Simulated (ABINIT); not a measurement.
# Run report: ZrB₂, positron calculation (part 1 of 2)

The run: positron calculation of ZrB₂ (3 atoms in the cell). Method and program: Kohn-Sham DFT of a periodic cell, LDA, JTH PAW LDA v2.0, no spin polarisation (ABINIT 10.8.3).

The structure derives from an entry of the Crystallography Open Database.

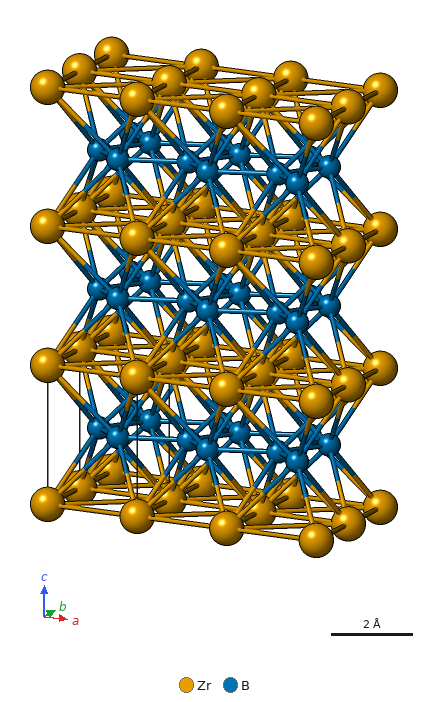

The input geometry (ball-and-stick view of the cell of the calculation, repeated 3 × 2 × 3, seen slightly off an axis). Near neighbours in the crystal (not all of them lie inside the picture): Zr has 12 B at 2.51 Å and 6 Zr at 3.13 Å; B has 3 B at 1.81 Å and 6 Zr at 2.51 Å.

## Input
```
ndtset 2

pp_dirpath "./"
pseudos "Zr.LDA_PW-JTH.xml, B.LDA_PW-JTH.xml"

acell 3*1.0
rprim
     5.9208179896     0.0000000000     0.0000000000
    -2.9604090042     5.1275787848     0.0000000000
     0.0000000000     0.0000000000     6.5917768531
ntypat 2
znucl 40 5
natom 3
typat 1 2 2
chkprim 0
chksymtnons 0
tolsym 1.0e-6
xred
            0.0            0.0            0.0
            2/3            1/3            1/2
            1/3            2/3            1/2

ecut 462.593566 eV
pawecutdg 34.0
ecutsm 0.5

ixc 7

nstep 80

iomode 3
prteig 0
prtebands 0
prtwf 0

kptopt1 1
ngkpt1 7 7 6
nshiftk1 1
shiftk1 0.0 0.0 0.0
nband1 13
occopt1 3
tsmear1 0.00183747
tolvrs1 1.0e-10
prtden1 1

positron2 1
ixcpositron2 11
getden2 1
kptopt2 0
nkpt2 1
kpt2 0.0 0.0 0.0
nband2 1
occopt2 2
occ2 1.0
posocc2 1.0
toldfe2 1.0e-9
optforces2 0
optstress2 0
prtden2 0
```

Machine: 1 thread of Arm Neoverse V2, 24 GiB of memory available, shared host.

Launched with:
```bash
abinit run.abi > log 2>&1
```

## Log
```
.Version 10.8.3 of ABINIT
 DATASET    1 : space group P6/m m m (#191); Bravais hP (primitive hexag.)
================================================================================
 Values of the parameters that define the memory need for DATASET  1.
     intxc =       0    ionmov =       0      iscf =      17    lmnmax =      18
     lnmax =       6     mgfft =      27  mpssoang =       3    mqgrid =    3001
     natom =       3  nloc_mem =       2    nspden =       1   nspinor =       1
    nsppol =       1      nsym =      24    n1xccc =       1    ntypat =       2
    occopt =       3   xclevel =       1
       mpw =         683          nfft =       15552          nkpt =          32
 PAW method is used; the additional fine FFT grid is defined by:
   mgfftf=        36    nfftf =     36864
================================================================================
================================================================================

 DATASET    2 : space group P6/m m m (#191); Bravais hP (primitive hexag.)
================================================================================
 Values of the parameters that define the memory need for DATASET  2.
     intxc =       0    ionmov =       0      iscf =      17    lmnmax =      18
     lnmax =       6     mgfft =      27  mpssoang =       3    mqgrid =    3001
     natom =       3  nloc_mem =       2    nspden =       1   nspinor =       1
    nsppol =       1      nsym =      24    n1xccc =       1    ntypat =       2
    occopt =       2   xclevel =       1
       mpw =         337          nfft =       15552          nkpt =           1
 PAW method is used; the additional fine FFT grid is defined by:
   mgfftf=        36    nfftf =     36864
================================================================================
================================================================================

--------------------------------------------------------------------------------
------------- Echo of variables that govern the present computation ------------
--------------------------------------------------------------------------------
 -outvars: echo values of preprocessed input variables --------
            acell      1.0000000000E+00  1.0000000000E+00  1.0000000000E+00 Bohr
              amu      9.12240000E+01  1.08110000E+01
          chkprim           0
      chksymtnons           0
             ecut      1.70000000E+01 Hartree
           ecutsm      5.00000000E-01 Hartree
           getden1          0
           getden2          1
              ixc           7
      ixcpositron1          1
      ixcpositron2         11
           jdtset        1    2
           kptopt1          1
           kptopt2          0
         kptrlatt        7    0    0      0    7    0      0    0    6
          kptrlen1     3.95506611E+01
          kptrlen2     3.00000000E+01
            natom           3
            nband1         13
            nband2          1
           ndtset           2
            ngfft          24      24      27
          ngfftdg          32      32      36
             nkpt1         32
             nkpt2          1
            nstep          80
             nsym          24
           ntypat           2
           occopt1          3
           occopt2          2
        optforces1          2
        optforces2          0
        optstress1          1
        optstress2          0
        pawecutdg      3.40000000E+01 Hartree
         positron1          0
         positron2          1
           prtden1          1
           prtden2          0
        prtebands           0
           prteig           0
            prtwf           0
            rprim      5.9208179896E+00  0.0000000000E+00  0.0000000000E+00
                      -2.9604090042E+00  5.1275787848E+00  0.0000000000E+00
                       0.0000000000E+00  0.0000000000E+00  6.5917768531E+00
           shiftk1     0.00000000E+00  0.00000000E+00  0.00000000E+00
           shiftk2     5.00000000E-01  5.00000000E-01  5.00000000E-01
          spgroup         191
           toldfe1     0.00000000E+00 Hartree
           toldfe2     1.00000000E-09 Hartree
           tolsym      1.00000000E-06
           tolvrs1     1.00000000E-10
           tolvrs2     0.00000000E+00
           tsmear1     1.83747000E-03 Hartree
           tsmear2     1.00000000E-02 Hartree
            typat      1  2  2
           useylm           1
           xangst      0.0000000000E+00  0.0000000000E+00  0.0000000000E+00
                       1.5665809723E+00  9.0446594606E-01  1.7441090438E+00
                      -3.3161771095E-09  1.8089318921E+00  1.7441090438E+00
            xcart      0.0000000000E+00  0.0000000000E+00  0.0000000000E+00
                       2.9604089917E+00  1.7091929283E+00  3.2958884266E+00
                      -6.2666665220E-09  3.4183858565E+00  3.2958884266E+00
             xred      0.0000000000E+00  0.0000000000E+00  0.0000000000E+00
                       6.6666666667E-01  3.3333333333E-01  5.0000000000E-01
                       3.3333333333E-01  6.6666666667E-01  5.0000000000E-01
            znucl       40.00000    5.00000

================================================================================

 chkinp: Checking input parameters for consistency, jdtset=   1.

 chkinp: Checking input parameters for consistency, jdtset=   2.

================================================================================
== DATASET  1 ==================================================================

--- !DatasetInfo
iteration_state: {dtset: 1, }
dimensions: {natom: 3, nkpt: 32, mband: 13, nsppol: 1, nspinor: 1, nspden: 1, mpw: 683, }
cutoff_energies: {ecut:  17.0, pawecutdg:  34.0, }
electrons: {nelect:   1.80000000E+01, charge:   0.00000000E+00, occopt:   3.00000000E+00, tsmear:   1.83747000E-03, }
meta: {optdriver: 0, ionmov: 0, optcell: 0, iscf: 17, paral_kgb: 0, }
...

 Exchange-correlation functional for the present dataset will be:
  LDA: Perdew-Wang 92 LSD fit to Ceperley-Alder data - ixc=7
  J.P.Perdew and Y.Wang, PRB 45, 13244 (1992)

 Real(R)+Recip(G) space primitive vectors, cartesian coordinates (Bohr,Bohr^-1):
 R(1)=  5.9208180  0.0000000  0.0000000  G(1)=  0.1688956  0.0975119  0.0000000
 R(2)= -2.9604090  5.1275788  0.0000000  G(2)=  0.0000000  0.1950238  0.0000000
 R(3)=  0.0000000  0.0000000  6.5917769  G(3)=  0.0000000  0.0000000  0.1517042
 Unit cell volume ucvol=  2.0012279E+02 bohr^3
 Angles (23,13,12)=  9.00000000E+01  9.00000000E+01  1.20000000E+02 degrees

 Coarse grid specifications (used for wave-functions):

 getcut: wavevector=  0.0000  0.0000  0.0000  ngfft=  24  24  27
         ecut(hartree)=     17.000   => boxcut(ratio)=   2.12511

 Fine grid specifications (used for densities):

 getcut: wavevector=  0.0000  0.0000  0.0000  ngfft=  32  32  36
         ecut(hartree)=     34.000   => boxcut(ratio)=   2.05903

--- Pseudopotential description ------------------------------------------------
- pspini: atom type   1  psp file is ./Zr.LDA_PW-JTH.xml
 Pseudopotential format is: paw10
 basis_size (lnmax)=  6 (lmn_size= 18), orbitals=   0   0   1   1   2   2
 Spheres core radius: rc_sph= 2.22030268
 Shapefunction is BESSEL type: shapef(r,l)=aa(1,l)*jl(q(1,l)*r)+aa(2,l)*jl(q(2,l)*r)
 Radius for shape functions =  2.22030268
 Compensation charge density is not taken into account in XC energy/potential

- pspini: atom type   2  psp file is ./B.LDA_PW-JTH.xml
 Pseudopotential format is: paw10
 basis_size (lnmax)=  4 (lmn_size=  8), orbitals=   0   0   1   1
 Spheres core radius: rc_sph= 1.70616958
 Shapefunction is SIN type: shapef(r)=[sin(pi*r/rshp)/(pi*r/rshp)]**2
 Radius for shape functions =  1.40269776
 Compensation charge density is not taken into account in XC energy/potential

   4.23419888E+02                                ecore*ucvol(ha*bohr**3)
--------------------------------------------------------------------------------

================================================================================

--- !BeginCycle
iteration_state: {dtset: 1, }
solver: {iscf: 17, nstep: 80, nline: 4, wfoptalg: 10, }
tolerances: {tolvrs: 1.00E-10, }
...

     iter   Etot(hartree)      deltaE(h)  residm     nres2
 ETOT  1  -53.516171131479    -5.352E+01 4.361E-01 1.065E+01
 ETOT  2  -53.556311541648    -4.014E-02 7.540E-02 7.561E-01
 ETOT  3  -53.556158493749     1.530E-04 1.288E-02 1.417E-01
 ETOT  4  -53.556098812446     5.968E-05 1.255E-03 3.329E-04
 ETOT  5  -53.556100263970    -1.452E-06 1.100E-03 4.582E-05
 ETOT  6  -53.556100272284    -8.314E-09 4.974E-04 2.533E-06
 ETOT  7  -53.556100251158     2.113E-08 4.109E-04 1.760E-07
 ETOT  8  -53.556100251383    -2.254E-10 2.284E-04 2.187E-08
 ETOT  9  -53.556100251303     8.064E-11 1.596E-04 2.635E-09
 ETOT 10  -53.556100251291     1.103E-11 1.034E-04 1.734E-11

 At SCF step   10       nres2   =  1.73E-11 < tolvrs=  1.00E-10 =>converged.

 Cartesian components of stress tensor (hartree/bohr^3)
  sigma(1 1)= -5.89513512E-06  sigma(3 2)=  0.00000000E+00
  sigma(2 2)= -5.89511296E-06  sigma(3 1)=  0.00000000E+00
  sigma(3 3)=  6.73690366E-06  sigma(2 1)=  1.93709722E-11

--- !ResultsGS
iteration_state: {dtset: 1, }
comment   : Summary of ground state results
lattice_vectors:
- [  5.9208180,   0.0000000,   0.0000000, ]
- [ -2.9604090,   5.1275788,   0.0000000, ]
- [  0.0000000,   0.0000000,   6.5917769, ]
lattice_lengths: [   5.92082,    5.92082,    6.59178, ]
lattice_angles: [ 90.000,  90.000, 120.000, ] # degrees, (23, 13, 12)
lattice_volume:   2.0012279E+02
convergence: {deltae:  1.103E-11, res2:  1.734E-11, residm:  1.034E-04, diffor: null, }
etotal    :  -5.35561003E+01
entropy   :   0.00000000E+00
fermie    :   4.63308905E-01
cartesian_stress_tensor: # hartree/bohr^3
- [ -5.89513512E-06,   1.93709722E-11,   0.00000000E+00, ]
- [  1.93709722E-11,  -5.89511296E-06,   0.00000000E+00, ]
- [  0.00000000E+00,   0.00000000E+00,   6.73690366E-06, ]
pressure_GPa:   4.9558E-02
xred      :
- [  0.0000E+00,   0.0000E+00,   0.0000E+00, Zr]
- [  6.6667E-01,   3.3333E-01,   5.0000E-01,  B]
- [  3.3333E-01,   6.6667E-01,   5.0000E-01,  B]
cartesian_forces: # hartree/bohr
- [ -9.70188548E-28,  -3.92097034E-27,  -0.00000000E+00, ]
- [  4.85094274E-28,  -6.44159413E-27,  -0.00000000E+00, ]
- [  4.85094274E-28,   1.03625645E-26,  -0.00000000E+00, ]
force_length_stats: {min:   4.03921703E-27, max:   1.03739124E-26, mean:   6.95765438E-27, }
...

 Integrated electronic density in atomic spheres:
 ------------------------------------------------
 Atom  Sphere_radius  Integrated_density
    1        2.22030          9.17125305
    2        1.70617          1.86041774
    3        1.70617          1.86041774

================================================================================

 ----iterations are completed or convergence reached----

 Mean square residual over all n,k,spin=   66.547E-08; max=  10.342E-05
 reduced coordinates (array xred) for    3 atoms
       0.000000000000      0.000000000000      0.000000000000
       0.666666666667      0.333333333333      0.500000000000
       0.333333333333      0.666666666667      0.500000000000
 rms dE/dt=  2.4030E-26; max dE/dt=  1.7233E-26; dE/dt below (all hartree)
    1       0.000000000000      0.000000000000      0.000000000000
    2      -0.000000000000      0.000000000000      0.000000000000
    3      -0.000000000000     -0.000000000000      0.000000000000
```
